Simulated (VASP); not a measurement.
# Majority and minority states of V₂Ga₅

V₂Ga₅ (space group P4/mbm, No. 127), with a = 8.862 Å and c = 2.643 Å. Calculated in VASP with the r²SCAN functional (5 × 5 × 15 k-points). Moments: V 0.3 μB, all in one direction. Other orders can lie lower. The curves are smoothed (Gaussian, σ = 0.1 eV). Projections count the spheres around the atoms. Bands go on below the plot.

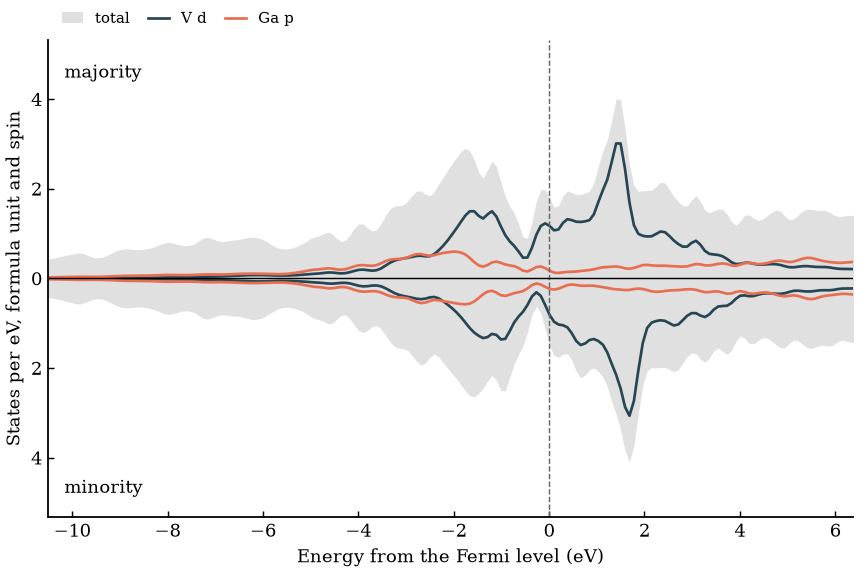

The net spin moment, the surplus of filled majority states, is 0.56 μB per formula unit. At the Fermi level the two spins have 1.8 (majority) and 1.5 (minority) states per eV and formula unit. r²SCAN tends to exaggerate moments in metals, and gives one to some in which none is measured.

The cell's volume is 4 % below the measured one.

Cost of the run (VASP, SCF and DOS, r2SCAN+rVV10, spin-polarised, V2Ga5, 14 atoms, k-mesh 5×5×15, cutoff 400 eV): 15 min of wall time on 8 MPI ranks of AMD EPYC 9R45 (Zen 5), shared host.
